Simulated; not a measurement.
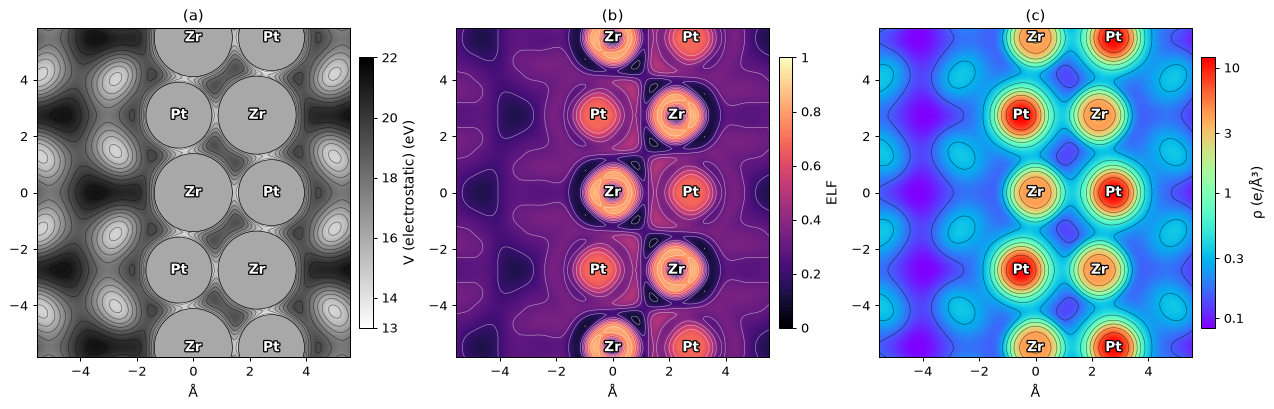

Figure. ZrPt. (a) electrostatic potential (local pseudopotential plus Hartree) felt by an electron; (b) ELF; (c) valence charge density (pseudo) on the (101) plane of the conventional cell. Grey discs cover the atomic cores in the potential map.

Space group Cmcm; a structure from a database of computed crystals, not necessarily the ambient phase.

These are results of DFT r2SCAN, scalar-relativistic, plane waves, PAW, not measurements.

In a PAW calculation such maps are meaningful between the atoms, not at the nuclei.

The calculation's input:

```
crystal:
  lattice:
    - [1.71666256, -5.203407515, 0.0]
    - [1.71666256, 5.203407515, 0.0]
    - [0.0, 0.0, 4.2824315]
  atoms:
    - { symbol: Zr, position: [0.85874984, 0.14125016, 0.75] }
    - { symbol: Zr, position: [0.14125016, 0.85874984, 0.25] }
    - { symbol: Pt, position: [0.59226488, 0.40773512, 0.75] }
    - { symbol: Pt, position: [0.40773512, 0.59226488, 0.25] }
scf:
  occupations: { method: methfessel_paxton, width: 0.1 }
output:
  forces: true
  stress: true
  eigenvalues: true
  write_density: true
  write_potential: true
  elf: true
  volumetric_format: npy
kpoints:
  mp_grid: { grid: [14, 14, 12] }
hamiltonian:
  xc: r2scan
relax:
  f_tol: 0.01
  adjacent_minimum: "off"
  cell: { stress_tol: 0.05 }
```

Run with:

```sh
dft run input.yaml --threads 2 --pin off --max-ram 6144MiB --backend cpu --events-out ev --progress --plain --runs-dir out
```

Below, planes, directions and counts refer to the conventional cell (a = 3.44 Å, b = 10.40 Å, c = 4.28 Å, α = 90.00°, β = 90.00°, γ = 90.00°).

The fields are those of the relaxed geometry.

Q: Describe what can be read from this map.

A: The plane passes through Zr and Pt nuclei. Zr–Pt (2.77 Å): ρ is about 0.39 e/Å³ halfway; the ELF is about 0.40 at the midpoint. Between the atoms the lowest density in this plane is 0.08 e/Å³. The features right at Zr and Pt lie inside the PAW spheres, where the map follows smoothed inner orbitals and isn't to be read closely. Outside the cores the potential energy rises away from the atoms and is highest about 2.0 Å from the nearest atoms; its zero is arbitrary.

Q: Metal or insulator at this level of theory?

A: It is gapless in this calculation (a metal or semimetal).

Timing: the r2SCAN cell relaxation behind this (4 atoms in its input) took 5.5 min (wall time) on 2 threads of Intel Xeon Platinum 8259CL (Skylake/Cascade Lake), with a peak memory of 1.5 GiB. The host was shared with other jobs. The program was a development build.
